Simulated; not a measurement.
# Run report: C16H20Si17, geometry relaxation (part 1 of 4)

C16H20Si17 (slab, 53 atoms in the cell), computed with DFT PBE+D3(BJ), scalar-relativistic, plane waves, PAW, no spin polarisation.

The structure derives from an entry of the Crystallography Open Database. The input holds or restrains some coordinates. Forces given for the steps count only the free coordinates. It belongs to a series of runs on one base structure; here: 1 SiH4 a cell, flat, over a bridge H-H site.

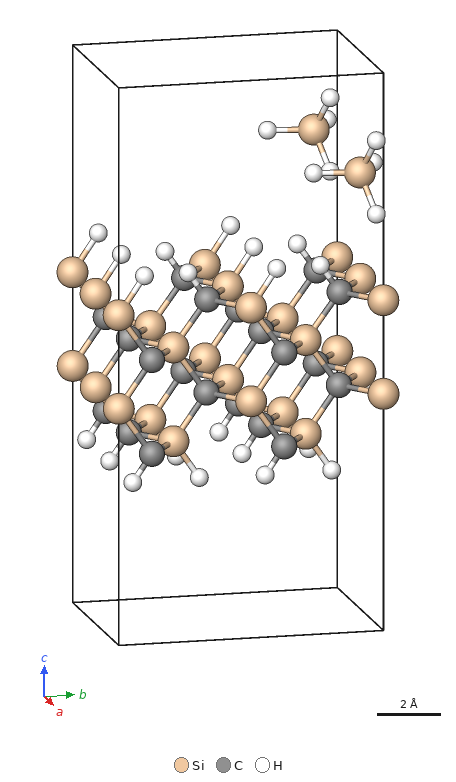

*The structure as given in the input (ball-and-stick view of the cell of the calculation, with the vacuum cut short, seen slightly off an axis). An atom can appear more than once, as a periodic image.*

Input:
```yaml
crystal:
  lattice:
    - [6.1499993419, 0.0, 0.0]
    - [0.0, 8.697412478, 0.0]
    - [0.0, 0.0, 27.3728096595]
  atoms:
    - { symbol: Si, position: [0.25, 0.75, 0.3352142213] }
    - { symbol: Si, position: [0.25, 0.25, 0.3352142213] }
    - { symbol: Si, position: [0.75, 0.75, 0.3352142213] }
    - { symbol: Si, position: [0.75, 0.25, 0.3352142213] }
    - { symbol: C, position: [0.5, 0.125, 0.3352142213] }
    - { symbol: C, position: [0.5, 0.625, 0.3352142213] }
    - { symbol: C, position: [0.0, 0.125, 0.3352142213] }
    - { symbol: C, position: [0.0, 0.625, 0.3352142213] }
    - { symbol: Si, position: [0.5, 0.5, 0.3913830931] }
    - { symbol: Si, position: [0.5, 0.0, 0.3913830931] }
    - { symbol: Si, position: [0.0, 0.5, 0.3913830931] }
    - { symbol: Si, position: [0.0, 0.0, 0.3913830931] }
    - { symbol: C, position: [0.75, 0.875, 0.3913830931] }
    - { symbol: C, position: [0.75, 0.375, 0.3913830931] }
    - { symbol: C, position: [0.25, 0.875, 0.3913830931] }
    - { symbol: C, position: [0.25, 0.375, 0.3913830931] }
    - { symbol: Si, position: [0.75, 0.2497079468, 0.4474895466] }
    - { symbol: Si, position: [0.75, 0.7497079468, 0.4474895466] }
    - { symbol: Si, position: [0.25, 0.2497079468, 0.4474895466] }
    - { symbol: Si, position: [0.25, 0.7497079468, 0.4474895466] }
    - { symbol: C, position: [0.0, 0.6251894389, 0.447631475] }
    - { symbol: C, position: [0.0, 0.1251894389, 0.447631475] }
    - { symbol: C, position: [0.5, 0.6251894389, 0.447631475] }
    - { symbol: C, position: [0.5, 0.1251894389, 0.447631475] }
    - { symbol: Si, position: [0.0, -0.0006178999, 0.503501098] }
    - { symbol: Si, position: [0.0, 0.4993821001, 0.503501098] }
    - { symbol: Si, position: [0.5, -0.0006178999, 0.503501098] }
    - { symbol: Si, position: [0.5, 0.4993821001, 0.503501098] }
    - { symbol: C, position: [0.25, 0.3777910768, 0.502854871] }
    - { symbol: C, position: [0.25, 0.8777910768, 0.502854871] }
    - { symbol: C, position: [0.75, 0.3777910768, 0.502854871] }
    - { symbol: C, position: [0.75, 0.8777910768, 0.502854871] }
    - { symbol: H, position: [0.25, 0.8478210752, 0.2900232879] }
    - { symbol: H, position: [0.25, 0.3478210752, 0.2900232879] }
    - { symbol: H, position: [0.75, 0.8478210752, 0.2900232879] }
    - { symbol: H, position: [0.75, 0.3478210752, 0.2900232879] }
    - { symbol: H, position: [0.5, 0.0528243133, 0.3022023542] }
    - { symbol: H, position: [0.5, 0.5528243133, 0.3022023542] }
    - { symbol: H, position: [0.0, 0.0528243133, 0.3022023542] }
    - { symbol: H, position: [0.0, 0.5528243133, 0.3022023542] }
    - { symbol: H, position: [0.0, 0.0967958106, 0.5488367297] }
    - { symbol: H, position: [0.0, 0.5967958106, 0.5488367297] }
    - { symbol: H, position: [0.5, 0.0967958106, 0.5488367297] }
    - { symbol: H, position: [0.5, 0.5967958106, 0.5488367297] }
    - { symbol: H, position: [0.25, 0.3052915853, 0.535881917] }
    - { symbol: H, position: [0.25, 0.8052915853, 0.535881917] }
    - { symbol: H, position: [0.75, 0.3052915853, 0.535881917] }
    - { symbol: H, position: [0.75, 0.8052915853, 0.535881917] }
    - { symbol: H, position: [-0.2107054305, 0.9978622811, 0.6578646314] }
    - { symbol: Si, position: [-0.003263801, 0.911621594, 0.6578646314] }
    - { symbol: H, position: [-0.0469294236, 0.7442777125, 0.6578646314] }
    - { symbol: H, position: [0.125, 0.951043698, 0.6138647638] }
    - { symbol: H, position: [0.125, 0.951043698, 0.701864499] }
basis:
  ecutwfc: 420
kpoints:
  mp_grid: { grid: [3, 2, 1] }
hamiltonian:
  xc: pbe
  dispersion: d3bj
scf:
  occupations: { method: gaussian, width: 0.05 }
output:
  forces: true
  eigenvalues: true
  write_density: true
  write_potential: true
  elf: true
  volumetric_format: npy
relax:
  adjacent_minimum: "off"
  f_tol: 0.04
  max_steps: 100
  constraints: [{ sites: [0, 1, 2, 3, 4, 5, 6, 7, 8, 9, 10, 11, 12, 13, 14, 15] }]
efield:
  axis: 3
  dipole_correction: true
  ramp_width: 0.04
```

Run as:
```bash
dft run input.yaml --threads 4 --pin off --max-ram 10240MiB --backend cpu --events-out ev --progress --plain --runs-dir out
```

The program's output:
```
Engine: dft, aarch64-unknown-linux-gnu
Pseudopotentials: kind: paw
Pseudopotential: Si, paw, valence charge 4, recommended cutoff 420 eV (normal), Si.paw
Pseudopotential: C, paw, valence charge 4, recommended cutoff 420 eV (normal), C.paw
Pseudopotential: H, paw, valence charge 1, recommended cutoff 420 eV (normal), H.paw
Functional definition: PBE
  parameter kappa = 0.804
  parameter beta = 0.06672455060314922
  exchange = pbe_x(kappa = kappa, mu = beta*pi^2/3)
  correlation = pbe_c(beta = beta)
Crystal: 53 atoms, lattice volume = 1464.146 Å³
Basis set: ecut = 420 eV, 28639 PW (Γ), exchange–correlation on 90×120×384 points (8 copies of the dense FFT grid, shifted against one another)
Bands: 129, of which v1, the nominal top of the filled ones, is band 76 counted from 1 (75 counted from 0)
Symmetry: 1 space group operations
Space group: P1 (ITA 1), of the structure as read, at distance tolerance 1.1e-4 Å
k-points: 4 of 6 (time reversal used)
Non-local potential: Si, projectors of the file, l = 0: 2, l = 1: 2, l = 2: 2
Non-local potential: C, projectors of the file, l = 0: 2, l = 1: 2, l = 2: 1
Non-local potential: H, projectors of the file, l = 0: 2, l = 1: 1
PAW form: soft (Blöchl's): semilocal exchange-correlation on the pseudo side does not see the compensation charge
PAW one-centre angular grid: Si, 110 points (default); XC on 64 Gauss nodes
PAW one-centre angular grid: C, 110 points (default); XC on 64 Gauss nodes
PAW one-centre angular grid: H, 110 points (default); XC on 64 Gauss nodes
Initial density: superposition of atomic densities (neutral atoms: chi_scale 0, normalization atom), corrected by the library's trained network
Initial wavefunctions: pseudopotential atomic-orbital guess
Functional: x = pbe(κ = 0.804, μ = 0.2195149727645171), c = pbe(β = 0.06672455060314922)
SCF iter   1: F=—  HF=-15156.140045 eV  |F-HF|=—  |Δ(HF+E_count)|=         —  Δρ=2.55e-3  dr2=3.32e-1  ethr=1.77e-3  p=-0.093 e·Å  D=-1.15e-2 V/Å  ΔV_dip=0.31 eV  dr2_dipole=4.31e-3  V_vac-E_F(+/−)=3.85/3.54 eV  ⟨swp⟩=8.5  Hψ=3045  notcnv=0  defer=92
efield: sawtooth ramp at fractional position 0.9759 (placed from the atoms, in the widest stretch of the axis that holds none; the zero of the levels goes with the place), width 0.0400; the density the first Hamiltonian is built on has a dipole p = -0.093 e·Å; the dipole correction subtracts the counter field D = -1.15e-2 V/Å, which shifts the + side's vacuum level by +0.31 eV against the − side's; the planar-averaged density in the ramp window peaks in size at 4.8e-6 e/Å³
preconditioner: auto → Resta (q_TF=auto, 1.870 Å⁻¹)  ε∞=2.1  [insulator: Δε(μ)=2.334 eV  Ē_g=11.626 eV  σ=0.050 eV  W_gap=1.00  n_scr=166 (ndim 8)  ℏωp=12.0 eV  f_vac=0.614  D(μ)=0.00/eV (n_scr^D=0)  ε∞_Penn≈2.1  vacuum switching on, ρ_ref=9.8e-3 e/Å³]
SCF iter   2: F=—  HF=-15156.082034 eV  |F-HF|=—  |Δ(HF+E_count)|=   5.80e-2  Δρ=1.05e-3  dr2=2.65e-2  ethr=2.18e-4  p=-0.014 e·Å  D=-1.67e-3 V/Å  ΔV_dip=0.05 eV  dr2_dipole=7.19e-5  V_vac-E_F(+/−)=4.00/3.96 eV  ⟨swp⟩=3.0  Hψ=778  notcnv=0  defer=190
SCF iter   3: F=—  HF=-15156.081351 eV  |F-HF|=—  |Δ(HF+E_count)|=   6.83e-4  Δρ=4.55e-4  dr2=3.09e-3  ethr=1.74e-5  p=-0.016 e·Å  D=-1.96e-3 V/Å  ΔV_dip=0.05 eV  dr2_dipole=1.32e-4  V_vac-E_F(+/−)=3.95/3.89 eV  ⟨swp⟩=2.0  Hψ=577  notcnv=0  defer=190
SCF iter   4: F=—  HF=-15156.083225 eV  |F-HF|=—  |Δ(HF+E_count)|=   1.87e-3  Δρ=1.69e-4  dr2=7.95e-4  ethr=2.03e-6  p=0.008 e·Å  D=9.98e-4 V/Å  ΔV_dip=-0.03 eV  dr2_dipole=7.01e-5  V_vac-E_F(+/−)=3.90/3.92 eV  ⟨swp⟩=2.0  Hψ=799  notcnv=0  defer=190
SCF iter   5: F=—  HF=-15156.083342 eV  |F-HF|=—  |Δ(HF+E_count)|=   1.17e-4  Δρ=5.61e-5  dr2=7.44e-5  ethr=5.23e-7  p=0.003 e·Å  D=4.08e-4 V/Å  ΔV_dip=-0.01 eV  dr2_dipole=1.42e-5  V_vac-E_F(+/−)=3.91/3.92 eV  ⟨swp⟩=2.5  Hψ=829  notcnv=0  defer=190
SCF iter   6: F=-15156.083361 eV  HF=-15156.083361 eV  |F-HF|=9.07e-8  |Δ(HF+E_count)|=   1.86e-5  Δρ=2.17e-5  dr2=7.33e-6  ethr=2.63e-8  p=0.007 e·Å  D=8.52e-4 V/Å  ΔV_dip=-0.02 eV  dr2_dipole=3.18e-7  V_vac-E_F(+/−)=3.90/3.92 eV  ⟨swp⟩=34.2  Hψ=7138  notcnv=0
SCF 1 converged in 6 iterations: F = -15156.083361 eV  dr2 = 7.33e-6
  greatest PAW one-centre occupation: 0.649 electrons in one spin orbital (limit 2), on the C atom at site 29 (counted from 0), in its partial waves of l = 0
relax step   1: F+E_penalty+E_count = -15156.08336065 eV  Δ(F+E_penalty+E_count) = +0.000e0 eV  max|allowed force component| = 2.161e-1 eV/Å  Δτ_max = 0.0000 Å  (6 SCF iters, dr2 threshold 4.00e-5 eV, accepted)
Initial density: handed on by an earlier stage of this run
Initial wavefunctions: those handed on with the density
iter 1 solved again at ethr=1.28e-4 eV; its pass at ethr=3.10e-3 eV (dr2=1.94e-1 eV) is discarded
SCF iter   1: F=—  HF=-15156.131037 eV  |F-HF|=—  |Δ(HF+E_count)|=         —  Δρ=4.64e-3  dr2=1.93e-1  ethr=1.28e-4  p=0.007 e·Å  D=8.53e-4 V/Å  ΔV_dip=-0.02 eV  dr2_dipole=1.47e-5  V_vac-E_F(+/−)=3.90/3.92 eV  ⟨swp⟩=2.0  Hψ=1923  notcnv=0  defer=179
efield: sawtooth ramp at fractional position 0.9759 (handed on by an earlier solve), width 0.0400; the density the first Hamiltonian is built on has a dipole p = 0.007 e·Å; the dipole correction subtracts the counter field D = 8.53e-4 V/Å, which shifts the + side's vacuum level by -0.02 eV against the − side's; the planar-averaged density in the ramp window peaks in size at 1.0e-6 e/Å³
preconditioner: auto → Resta (q_TF=auto, 1.870 Å⁻¹)  ε∞=2.0  [insulator: Δε(μ)=2.398 eV  Ē_g=11.684 eV  σ=0.050 eV  W_gap=1.00  n_scr=166 (ndim 8)  ℏωp=12.0 eV  f_vac=0.613  D(μ)=0.00/eV (n_scr^D=0)  ε∞_Penn≈2.0  vacuum switching on, ρ_ref=9.9e-3 e/Å³]
SCF iter   2: F=—  HF=-15156.100708 eV  |F-HF|=—  |Δ(HF+E_count)|=   3.03e-2  Δρ=2.18e-3  dr2=3.91e-2  ethr=1.27e-4  p=0.001 e·Å  D=1.15e-4 V/Å  ΔV_dip=-0.00 eV  dr2_dipole=2.39e-6  V_vac-E_F(+/−)=3.92/3.92 eV  ⟨swp⟩=2.2  Hψ=522  notcnv=0  defer=179
SCF iter   3: F=—  HF=-15156.096618 eV  |F-HF|=—  |Δ(HF+E_count)|=   4.09e-3  Δρ=2.21e-4  dr2=5.08e-4  ethr=2.57e-5  p=0.009 e·Å  D=1.14e-3 V/Å  ΔV_dip=-0.03 eV  dr2_dipole=5.47e-7  V_vac-E_F(+/−)=3.89/3.92 eV  ⟨swp⟩=2.0  Hψ=523  notcnv=0  defer=179
SCF iter   4: F=—  HF=-15156.096810 eV  |F-HF|=—  |Δ(HF+E_count)|=   1.92e-4  Δρ=6.56e-5  dr2=9.83e-5  ethr=3.34e-7  p=0.009 e·Å  D=1.09e-3 V/Å  ΔV_dip=-0.03 eV  dr2_dipole=1.60e-6  V_vac-E_F(+/−)=3.89/3.92 eV  ⟨swp⟩=2.0  Hψ=679  notcnv=0  defer=181
SCF iter   5: F=—  HF=-15156.096797 eV  |F-HF|=—  |Δ(HF+E_count)|=   1.30e-5  Δρ=2.22e-5  dr2=1.11e-5  ethr=6.46e-8  p=0.010 e·Å  D=1.27e-3 V/Å  ΔV_dip=-0.03 eV  dr2_dipole=3.24e-7  V_vac-E_F(+/−)=3.89/3.92 eV  ⟨swp⟩=2.0  Hψ=658  notcnv=0  defer=181
iter 6 did not close the SCF: its close was put off until two iterations running show no level that it waits for move by more than its bar (scf_convergence_deferred on its scf_iter line)
SCF iter   6: F=-15156.096797 eV  HF=-15156.096797 eV  |F-HF|=6.44e-7  |Δ(HF+E_count)|=   3.31e-7  Δρ=6.43e-6  dr2=1.13e-6  ethr=1.92e-9  p=0.010 e·Å  D=1.21e-3 V/Å  ΔV_dip=-0.03 eV  dr2_dipole=9.01e-8  V_vac-E_F(+/−)=3.89/3.92 eV  ⟨swp⟩=27.0  Hψ=5556  notcnv=0
iter 7 did not close the SCF: its close was put off until two iterations running show no level that it waits for move by more than its bar (scf_convergence_deferred on its scf_iter line)
SCF iter   7: F=-15156.096798 eV  HF=-15156.096798 eV  |F-HF|=1.54e-9  |Δ(HF+E_count)|=   3.45e-8  Δρ=1.83e-6  dr2=7.49e-8  ethr=7.43e-10  p=0.010 e·Å  D=1.25e-3 V/Å  ΔV_dip=-0.03 eV  dr2_dipole=1.51e-8  V_vac-E_F(+/−)=3.89/3.92 eV  ⟨swp⟩=13.8  Hψ=3959  notcnv=0
SCF iter   8: F=-15156.096798 eV  HF=-15156.096798 eV  |F-HF|=3.85e-9  |Δ(HF+E_count)|=   4.93e-8  Δρ=6.83e-7  dr2=7.42e-9  ethr=4.93e-11  p=0.010 e·Å  D=1.24e-3 V/Å  ΔV_dip=-0.03 eV  dr2_dipole=2.20e-10  V_vac-E_F(+/−)=3.89/3.92 eV  ⟨swp⟩=10.8  Hψ=3508  notcnv=0
SCF 2 converged in 8 iterations: F = -15156.096798 eV  dr2 = 7.42e-9
relax step   2: F+E_penalty+E_count = -15156.09679757 eV  Δ(F+E_penalty+E_count) = -1.344e-2 eV  max|allowed force component| = 5.875e-2 eV/Å  Δτ_max = 0.1338 Å  (8 SCF iters, dr2 threshold 2.92e-6 eV, accepted)
[... from here on the SCF iterations and repeated set-up lines of each step are left out, up to the last step ...]
SCF 3 converged in 9 iterations: F = -15156.104257 eV  dr2 = 1.18e-9
relax step   3: F+E_penalty+E_count = -15156.10425701 eV  Δ(F+E_penalty+E_count) = -7.459e-3 eV  max|allowed force component| = 5.704e-2 eV/Å  Δτ_max = 0.1681 Å  (9 SCF iters, accepted)
SCF 4 converged in 8 iterations: F = -15156.111524 eV  dr2 = 1.85e-8
relax step   4: F+E_penalty+E_count = -15156.11152407 eV  Δ(F+E_penalty+E_count) = -7.267e-3 eV  max|allowed force component| = 8.880e-2 eV/Å  Δτ_max = 0.1952 Å  (8 SCF iters, accepted)
SCF 5 converged in 6 iterations: F = -15156.118332 eV  dr2 = 4.79e-6
relax step   5: F+E_penalty+E_count = -15156.11833164 eV  Δ(F+E_penalty+E_count) = -6.808e-3 eV  max|allowed force component| = 7.440e-2 eV/Å  Δτ_max = 0.1920 Å  (6 SCF iters, dr2 threshold 7.43e-6 eV, accepted)
SCF 6 converged in 6 iterations: F = -15156.124714 eV  dr2 = 1.26e-6
relax step   6: F+E_penalty+E_count = -15156.12471408 eV  Δ(F+E_penalty+E_count) = -6.382e-3 eV  max|allowed force component| = 8.490e-2 eV/Å  Δτ_max = 0.1926 Å  (6 SCF iters, dr2 threshold 3.89e-6 eV, accepted)
SCF 7 converged in 6 iterations: F = -15156.129691 eV  dr2 = 1.93e-6
relax step   7: F+E_penalty+E_count = -15156.12969071 eV  Δ(F+E_penalty+E_count) = -4.977e-3 eV  max|allowed force component| = 1.697e-1 eV/Å  Δτ_max = 0.1937 Å  (6 SCF iters, dr2 threshold 5.06e-6 eV, accepted)
SCF 8 converged in 5 iterations: F = -15156.134477 eV  dr2 = 9.26e-6
relax step   8: F+E_penalty+E_count = -15156.13447722 eV  Δ(F+E_penalty+E_count) = -4.787e-3 eV  max|allowed force component| = 1.743e-1 eV/Å  Δτ_max = 0.1505 Å  (5 SCF iters, dr2 threshold 2.88e-5 eV, accepted)
SCF 9 converged in 5 iterations: F = -15156.140030 eV  dr2 = 7.17e-6
relax step   9: F+E_penalty+E_count = -15156.14003050 eV  Δ(F+E_penalty+E_count) = -5.553e-3 eV  max|allowed force component| = 1.839e-1 eV/Å  Δτ_max = 0.1671 Å  (5 SCF iters, dr2 threshold 3.04e-5 eV, accepted)
SCF 10 converged in 5 iterations: F = -15156.145259 eV  dr2 = 1.21e-5
relax step  10: F+E_penalty+E_count = -15156.14525859 eV  Δ(F+E_penalty+E_count) = -5.228e-3 eV  max|allowed force component| = 1.766e-1 eV/Å  Δτ_max = 0.1949 Å  (5 SCF iters, dr2 threshold 3.38e-5 eV, accepted)
SCF 11 converged in 5 iterations: F = -15156.149032 eV  dr2 = 2.53e-6
relax step  11: F+E_penalty+E_count = -15156.14903170 eV  Δ(F+E_penalty+E_count) = -3.773e-3 eV  max|allowed force component| = 1.578e-1 eV/Å  Δτ_max = 0.1256 Å  (5 SCF iters, dr2 threshold 2.87e-5 eV, accepted)
SCF 12 converged in 5 iterations: F = -15156.152193 eV  dr2 = 8.24e-6
relax step  12: F+E_penalty+E_count = -15156.15219339 eV  Δ(F+E_penalty+E_count) = -3.162e-3 eV  max|allowed force component| = 1.047e-1 eV/Å  Δτ_max = 0.1100 Å  (5 SCF iters, dr2 threshold 1.99e-5 eV, accepted)
SCF 13 converged in 6 iterations: F = -15156.154918 eV  dr2 = 2.24e-6
relax step  13: F+E_penalty+E_count = -15156.15491839 eV  Δ(F+E_penalty+E_count) = -2.725e-3 eV  max|allowed force component| = 4.277e-2 eV/Å  Δτ_max = 0.1631 Å  (6 SCF iters, dr2 threshold 4.83e-6 eV, accepted)
SCF 14 converged in 8 iterations: F = -15156.156126 eV  dr2 = 7.44e-9
relax step  14: F+E_penalty+E_count = -15156.15612588 eV  Δ(F+E_penalty+E_count) = -1.207e-3 eV  max|allowed force component| = 3.606e-2 eV/Å  Δτ_max = 0.1339 Å  (8 SCF iters, accepted)
SCF 15 converged in 8 iterations: F = -15156.157042 eV  dr2 = 5.53e-9
relax step  15: F+E_penalty+E_count = -15156.15704205 eV  Δ(F+E_penalty+E_count) = -9.162e-4 eV  max|allowed force component| = 3.477e-2 eV/Å  Δτ_max = 0.1179 Å  (8 SCF iters, accepted)
SCF 16 converged in 8 iterations: F = -15156.158525 eV  dr2 = 8.83e-9
relax step  16: F+E_penalty+E_count = -15156.15852480 eV  Δ(F+E_penalty+E_count) = -1.483e-3 eV  max|allowed force component| = 1.428e-2 eV/Å  Δτ_max = 0.1712 Å  (8 SCF iters, accepted)
SCF 17 converged in 8 iterations: F = -15156.159416 eV  dr2 = 8.89e-9
relax step  17: F+E_penalty+E_count = -15156.15941626 eV  Δ(F+E_penalty+E_count) = -8.915e-4 eV  max|allowed force component| = 7.022e-2 eV/Å  Δτ_max = 0.1917 Å  (8 SCF iters, accepted)
SCF 18 converged in 6 iterations: F = -15156.160098 eV  dr2 = 6.92e-8
relax step  18: F+E_penalty+E_count = -15156.16009820 eV  Δ(F+E_penalty+E_count) = -6.819e-4 eV  max|allowed force component| = 4.196e-2 eV/Å  Δτ_max = 0.0260 Å  (6 SCF iters, accepted)
SCF iter   1: F=—  HF=-15156.167432 eV  |F-HF|=—  |Δ(HF+E_count)|=         —  Δρ=1.95e-3  dr2=3.34e-2  ethr=2.14e-4  p=-0.000 e·Å  D=-1.08e-5 V/Å  ΔV_dip=0.00 eV  dr2_dipole=5.08e-8  V_vac-E_F(+/−)=3.92/3.92 eV  ⟨swp⟩=3.2  Hψ=987  notcnv=0  defer=189
efield: sawtooth ramp at fractional position 0.9759 (handed on by an earlier solve), width 0.0400; the density the first Hamiltonian is built on has a dipole p = -0.000 e·Å; the dipole correction subtracts the counter field D = -1.08e-5 V/Å, which shifts the + side's vacuum level by +0.00 eV against the − side's; the planar-averaged density in the ramp window peaks in size at 1.5e-6 e/Å³
preconditioner: auto → Resta (q_TF=auto, 1.870 Å⁻¹)  ε∞=2.0  [insulator: Δε(μ)=2.401 eV  Ē_g=11.706 eV  σ=0.050 eV  W_gap=1.00  n_scr=166 (ndim 8)  ℏωp=12.0 eV  f_vac=0.616  D(μ)=0.00/eV (n_scr^D=0)  ε∞_Penn≈2.0  vacuum switching on, ρ_ref=9.9e-3 e/Å³]
SCF iter   2: F=—  HF=-15156.161927 eV  |F-HF|=—  |Δ(HF+E_count)|=   5.51e-3  Δρ=9.42e-4  dr2=7.48e-3  ethr=2.20e-5  p=0.000 e·Å  D=4.00e-7 V/Å  ΔV_dip=-0.00 eV  dr2_dipole=1.96e-7  V_vac-E_F(+/−)=3.92/3.92 eV  ⟨swp⟩=2.0  Hψ=727  notcnv=0  defer=189
SCF iter   3: F=—  HF=-15156.160774 eV  |F-HF|=—  |Δ(HF+E_count)|=   1.15e-3  Δρ=5.80e-5  dr2=4.41e-5  ethr=4.92e-6  p=0.001 e·Å  D=1.35e-4 V/Å  ΔV_dip=-0.00 eV  dr2_dipole=2.40e-6  V_vac-E_F(+/−)=3.92/3.92 eV  ⟨swp⟩=2.0  Hψ=468  notcnv=0  defer=189
SCF iter   4: F=—  HF=-15156.160835 eV  |F-HF|=—  |Δ(HF+E_count)|=   6.12e-5  Δρ=1.69e-5  dr2=1.54e-5  ethr=2.90e-8  p=-0.002 e·Å  D=-1.88e-4 V/Å  ΔV_dip=0.01 eV  dr2_dipole=2.83e-6  V_vac-E_F(+/−)=3.92/3.92 eV  ⟨swp⟩=2.8  Hψ=634  notcnv=0  defer=189
SCF iter   5: F=—  HF=-15156.160833 eV  |F-HF|=—  |Δ(HF+E_count)|=   1.95e-6  Δρ=7.41e-6  dr2=2.19e-6  ethr=1.01e-8  p=0.000 e·Å  D=3.00e-6 V/Å  ΔV_dip=-0.00 eV  dr2_dipole=4.76e-7  V_vac-E_F(+/−)=3.92/3.92 eV  ⟨swp⟩=2.0  Hψ=497  notcnv=0  defer=189
SCF iter   6: F=—  HF=-15156.160833 eV  |F-HF|=—  |Δ(HF+E_count)|=   4.10e-8  Δρ=2.91e-6  dr2=2.46e-7  ethr=1.44e-9  p=-0.000 e·Å  D=-5.81e-5 V/Å  ΔV_dip=0.00 eV  dr2_dipole=2.07e-9  V_vac-E_F(+/−)=3.92/3.92 eV  ⟨swp⟩=2.2  Hψ=589  notcnv=0  defer=189
SCF iter   7: F=-15156.160833 eV  HF=-15156.160833 eV  |F-HF|=6.04e-9  |Δ(HF+E_count)|=   3.49e-9  Δρ=7.43e-7  dr2=7.32e-9  ethr=6.58e-11  p=-0.000 e·Å  D=-5.64e-5 V/Å  ΔV_dip=0.00 eV  dr2_dipole=1.78e-10  V_vac-E_F(+/−)=3.92/3.92 eV  ⟨swp⟩=23.5  Hψ=5072  notcnv=0
SCF 19 converged in 7 iterations: F = -15156.160833 eV  dr2 = 7.32e-9
relax step  19: F+E_penalty+E_count = -15156.16083340 eV  Δ(F+E_penalty+E_count) = -7.352e-4 eV  max|allowed force component| = 1.479e-2 eV/Å  Δτ_max = 0.0655 Å  (7 SCF iters, accepted)
```

The PBE+D3(BJ) relaxation behind this (53 atoms in its input) needed 10 min on 4 threads of Arm Neoverse V2, with a peak memory of 3 GiB. The host was shared, so the time is rough. The program was a development build.
